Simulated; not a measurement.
**Single-point calculation, with input and output: WP2**

System: WP2 (C2/m, 6 atoms in the cell).
Method: DFT PBEsol, scalar-relativistic, plane waves, PAW, no spin polarisation.

The structure derives from an entry of the Crystallography Open Database. It belongs to a series of runs on one base structure; here: the database's cell and atoms. Figures and captions count atoms from 1; the log counts them from 0 in places.

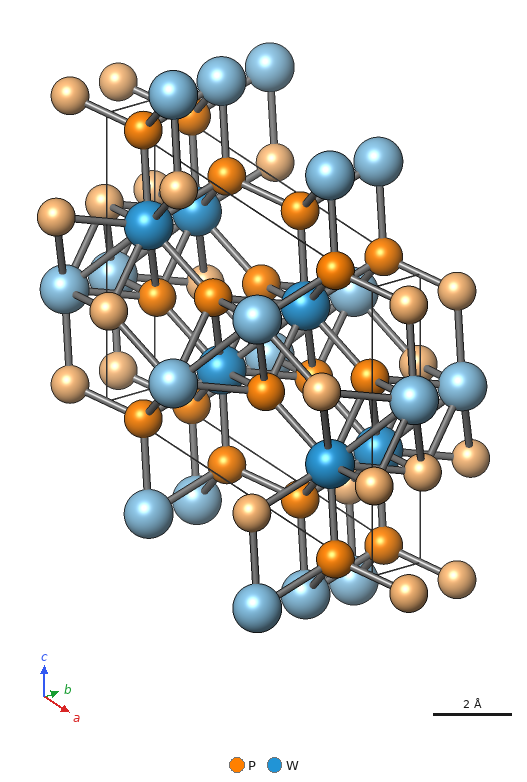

Figure 1. The input geometry (ball-and-stick view of the cell 2 times as large as that of the calculation, set on its symmetry axes, seen slightly off an axis; neighbours outside the cell are drawn fainter). An atom can appear more than once, as a periodic image.

The input:
```yaml
crystal:
  lattice:
    - [4.25, -1.584, 0.0]
    - [4.25, 1.584, 0.0]
    - [-3.66134, 0.0, 6.50659]
  atoms:
    - { symbol: P, position: [0.138, 0.138, 0.0241] }
    - { symbol: P, position: [0.862, 0.862, 0.9759] }
    - { symbol: P, position: [0.5988, 0.5988, 0.3968] }
    - { symbol: P, position: [0.4012, 0.4012, 0.6032] }
    - { symbol: W, position: [0.8418, 0.8418, 0.2935] }
    - { symbol: W, position: [0.1582, 0.1582, 0.7065] }
basis:
  ecutwfc: 420
kpoints:
  mp_grid: { grid: [12, 12, 6] }
hamiltonian:
  xc: pbesol
scf:
  occupations: { method: gaussian, width: 0.1 }
output:
  forces: true
  stress: true
  eigenvalues: true
  populations: true
```

Machine: 1 thread of Arm Neoverse V1, 24 GiB of memory available, shared host.

Run as:
```bash
dft run input.yaml --threads 1 --pin off --max-ram 2560MiB --backend cpu --events-out ev --progress --plain --runs-dir out
```

Output:
```
Engine: dft, aarch64-unknown-linux-gnu
Pseudopotentials: kind: paw
Pseudopotential: P, paw, valence charge 5, recommended cutoff 420 eV (normal), P.paw
Pseudopotential: W, paw, valence charge 14, recommended cutoff 420 eV (normal), W.paw
Functional definition: PBEsol
  exchange = pbesol_x
  correlation = pbesol_c
Crystal: 6 atoms, lattice volume = 87.605 Å³
Basis set: ecut = 420 eV, 1737 PW (Γ), exchange–correlation on 64×64×100 points (8 copies of the dense FFT grid, shifted against one another)
Bands: 30, of which v1, the nominal top of the filled ones, is band 24 counted from 1 (23 counted from 0)
Symmetry: 4 space group operations
Space group: C2/m (ITA 12), of the structure as read, at distance tolerance 4.4e-5 Å
k-points: 242 of 864
Non-local potential: P, projectors of the file, l = 0: 2, l = 1: 2, l = 2: 2
Non-local potential: W, projectors of the file, l = 0: 3, l = 1: 2, l = 2: 2, l = 3: 1
PAW form: soft (Blöchl's): semilocal exchange-correlation on the pseudo side does not see the compensation charge
PAW frozen core: P, regenerated for the run's functional, and the local potential with it (the file was generated under x = pbe(κ = 0.804, μ = 0.2195149727645171), c = pbe(β = 0.06672455060314922))
PAW frozen core: W, regenerated for the run's functional, and the local potential with it (the file was generated under x = pbe(κ = 0.804, μ = 0.2195149727645171), c = pbe(β = 0.06672455060314922))
PAW one-centre angular grid: P, 110 points (default); XC on 64 Gauss nodes
PAW one-centre angular grid: W, 590 points (default); XC on 64 Gauss nodes
Initial density: superposition of atomic densities (neutral atoms: chi_scale 0, normalization atom), corrected by the library's trained network
Initial wavefunctions: pseudopotential atomic-orbital guess
Functional: x = pbesol(κ = 0.804, μ = 0.12345679012345678), c = pbesol(β = 0.046)
SCF iter   1: F=—  HF=-23476.194724 eV  |F-HF|=—  |Δ(HF+E_count)|=         —  Δρ=1.02e-2  dr2=1.23e-1  ethr=1.77e-3  ⟨swp⟩=5.9  Hψ=35026  notcnv=0
preconditioner: auto → Kerker (q_TF=auto, 2.468 Å⁻¹)  [metal: Δε(μ)=0.009 eV  Ē_g=7.972 eV  σ=0.100 eV  W_gap=0.05  n_scr=20 (ndim 8)  ℏωp=22.4 eV  f_vac=0.000  D(μ)=1.29/eV (n_scr^D=4)]
SCF iter   2: F=—  HF=-23476.173371 eV  |F-HF|=—  |Δ(HF+E_count)|=   2.14e-2  Δρ=4.09e-3  dr2=9.21e-3  ethr=2.55e-4  ⟨swp⟩=1.4  Hψ=9646  notcnv=0
SCF iter   3: F=—  HF=-23476.172565 eV  |F-HF|=—  |Δ(HF+E_count)|=   8.06e-4  Δρ=1.62e-3  dr2=1.38e-3  ethr=1.92e-5  ⟨swp⟩=2.7  Hψ=10522  notcnv=0
SCF iter   4: F=—  HF=-23476.172452 eV  |F-HF|=—  |Δ(HF+E_count)|=   1.12e-4  Δρ=1.74e-4  dr2=3.44e-5  ethr=2.87e-6  ⟨swp⟩=2.9  Hψ=12825  notcnv=0
SCF iter   5: F=—  HF=-23476.172450 eV  |F-HF|=—  |Δ(HF+E_count)|=   1.83e-6  Δρ=4.46e-5  dr2=3.24e-6  ethr=7.18e-8  ⟨swp⟩=2.7  Hψ=11132  notcnv=0
SCF iter   6: F=—  HF=-23476.172450 eV  |F-HF|=—  |Δ(HF+E_count)|=   2.96e-7  Δρ=7.92e-6  dr2=1.15e-7  ethr=6.76e-9  ⟨swp⟩=2.1  Hψ=9352  notcnv=0
SCF iter   7: F=-23476.172450 eV  HF=-23476.172450 eV  |F-HF|=1.90e-9  |Δ(HF+E_count)|=   9.76e-9  Δρ=1.96e-6  dr2=4.51e-9  ethr=2.08e-10  ⟨swp⟩=9.2  Hψ=31570  notcnv=0
SCF 1 converged in 7 iterations: F = -23476.172450 eV  dr2 = 4.51e-9
  greatest PAW one-centre occupation: 1.000 electrons in one spin orbital (limit 2), on the W atom at site 5 (counted from 0), in its partial waves of l = 0
```

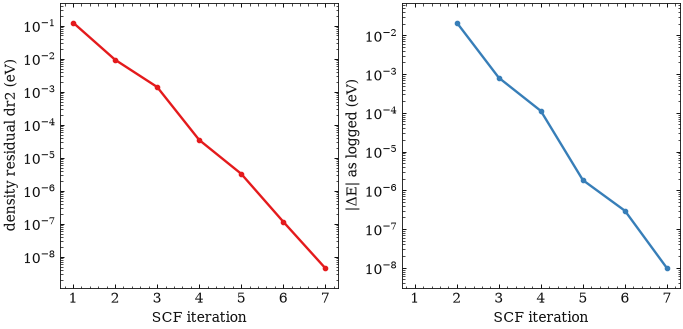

Figure 2. Convergence of the self-consistent field: density residual dr2 and size of the energy change against the SCF iteration. The residual falls at every step.

```
SCF converged after 7 iterations
Free energy (F): -23476.172450 eV
Harris-Foulkes:  -23476.172450 eV  (|F-HF|=1.90e-9)
Internal energy: -23476.164934 eV  (E = F + TS)
E sigma→0 (E₀):  -23476.168692 eV
Entropy (-TS):   -0.007516 eV (-1.253 meV/atom)
Fermi energy:    15.625257 eV
--- Per-component energies (eV) ---
  E_band       = -196.917947
  E_kinetic    = 1196.815778
  E_local      = -2143.577842  (includes V_loc(G=0)·N_el)
  E_nonlocal   = 140.163681
  E_hartree    = 812.481484
  E_xc         = -781.409934
  E_vxc        = -729.276807  (∫ρ·V_xc dr)
  E_paw        = -19089.178099  (= ΣΔE_a)
  E_vpaw       = -286.005846  (= ΣTr[D̂ρ^β])
  E_aug_tail   = -0.000108  (compensation charges beyond the density's cutoff)
  E_ewald      = -3612.087862
  E_core_change = 0.627969  (= ΣΔE_core)
  E_smearing   = -0.007516  (= −TS)
  E_closure    = 0.000000  (closes the sum)
  Σ components = -23476.172450   (vs F -23476.172450, Δ=0.00e0)
--- Forces (eV/Å), atoms counted from 1 ---
  atom   1  P      0.09442270    -0.00000000     0.04981131
  atom   2  P     -0.09442270     0.00000000    -0.04981131
  atom   3  P      0.05364910    -0.00000000     0.13750702
  atom   4  P     -0.05364910     0.00000000    -0.13750702
  atom   5  W     -0.00260216    -0.00000000     0.03752251
  atom   6  W      0.00260216     0.00000000    -0.03752251
  max |Σ_I F_I| component: 1.39e-17 eV/Å
--- Stress (GPa, compression-positive) ---
       -2.733621       0.000000       0.156686
        0.000000      -2.603477       0.000000
        0.156686       0.000000      -2.064721
  P = ⅓ Tr σ = -2.4673 GPa (-24.673 kbar)
--- Band table (eV; the first three rows and the last of 242) ---
  k-point 0: bands = ["-58.4918", "-58.4787", "-22.9937", "-22.7673", "-22.7637", "-22.7423", "-22.7383", "-22.7210", "0.1841", "2.5434", "4.7217", "7.0944", "7.8385", "8.9701", "9.1917", "11.8408", "12.0570", "12.0618", "12.3366", "12.6379", "13.3173", "13.4795", "13.8973", "15.3116", "16.0642", "16.6722", "17.3983", "18.5844", "19.2641", "19.5827"]
  k-point 1: bands = ["-58.4918", "-58.4787", "-22.9909", "-22.7691", "-22.7640", "-22.7420", "-22.7380", "-22.7224", "0.2805", "2.2628", "4.9326", "7.0781", "7.8997", "9.0690", "9.2996", "11.4318", "11.8474", "12.2126", "12.2327", "12.7778", "13.3156", "13.6204", "13.6657", "15.4624", "16.3067", "16.3930", "17.5309", "18.7673", "19.0879", "19.6038"]
  k-point 2: bands = ["-58.4918", "-58.4787", "-22.9850", "-22.7733", "-22.7646", "-22.7408", "-22.7373", "-22.7256", "0.5523", "1.7089", "5.2463", "7.0445", "8.1702", "9.1842", "9.5431", "10.7314", "11.7502", "12.1104", "12.2479", "12.7104", "13.0411", "13.6801", "13.9612", "15.1434", "16.6044", "16.8614", "17.7191", "18.4483", "18.5860", "19.4539"]
  k-point 241: bands = ["-58.4918", "-58.4787", "-22.9934", "-22.7810", "-22.7647", "-22.7435", "-22.7383", "-22.7229", "2.0877", "2.3947", "3.5646", "4.3004", "7.8762", "8.4445", "11.9770", "12.1083", "12.3387", "12.3917", "12.4196", "13.2295", "13.7112", "13.7378", "14.6209", "15.1948", "16.2738", "16.7245", "16.8243", "17.8399", "18.1374", "18.2768"]
--- Löwdin populations: 6 sites ---
  site symbol       q [e]
     0      P      4.8814
     1      P      4.8814
     2      P      4.9852
     3      P      4.9852
     4      W     13.8518
     5      W     13.8518
  spilling = 0.011734 (of n_electrons = 48.000000)
```

File populations.tsv:
```
# site	symbol	l	j	q
# orbitals = lowdin
# n_electrons = 48.000000
# spilling = 0.011734
0	P	0_3S	-	1.469162
0	P	1_3P	-	3.412228
1	P	0_3S	-	1.469162
1	P	1_3P	-	3.412228
2	P	0_3S	-	1.531565
2	P	1_3P	-	3.453665
3	P	0_3S	-	1.531565
3	P	1_3P	-	3.453665
4	W	0_5S	-	1.964029
4	W	0_6S	-	0.608655
4	W	1_5P	-	5.989655
4	W	2_5D	-	5.289423
5	W	0_5S	-	1.964029
5	W	0_6S	-	0.608655
5	W	1_5P	-	5.989655
5	W	2_5D	-	5.289423
```

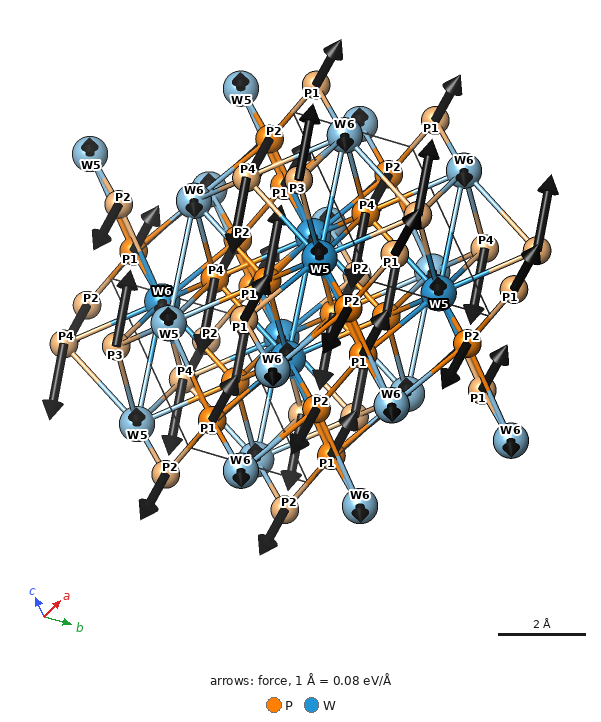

Figure 3. Forces on the atoms as black arrows (ball-and-stick view of the cell 2 times as large as that of the calculation, set on its symmetry axes, seen at an oblique angle; neighbours outside the cell are drawn fainter; atoms are numbered from 1 in the order of the input). The largest act on P3, P4 (0.15 eV/Å); P1, P2 (0.11 eV/Å). The geometry is not a stationary point of this energy.

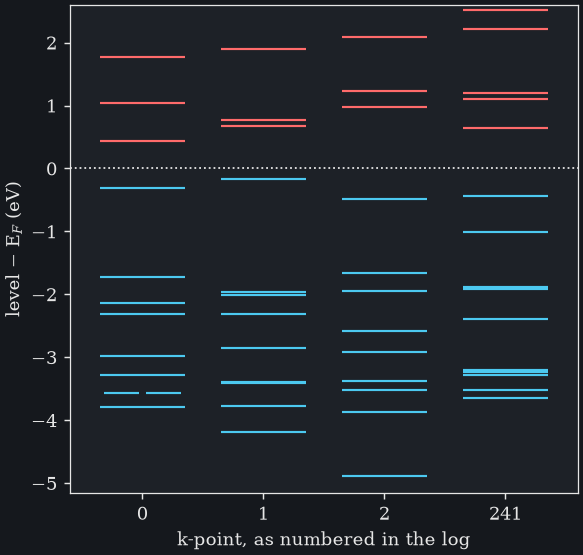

Figure 4. Kohn–Sham levels near the Fermi level (dotted) at the few k-points that the log prints; levels within 0.02 eV of each other stand side by side. The system is metallic on the full mesh.

Key numbers:

| quantity | value |
| --- | --- |
| outcome | converged |
| space group (tolerance 0.01 Å) | C2/m (12) |
| electrons treated | 48 |
| free energy | −23476.1724 eV |
| Fermi energy | 15.625 eV |
| gap on the k-point mesh | none (metallic) |
| pressure | −2.47 GPa |
| largest force (length of the vector) | 0.148 eV/Å |
| wall time | 42 s |
| peak memory | 0.67 GiB |

Remarks:

Spin–orbit coupling is left out, which matters for W.
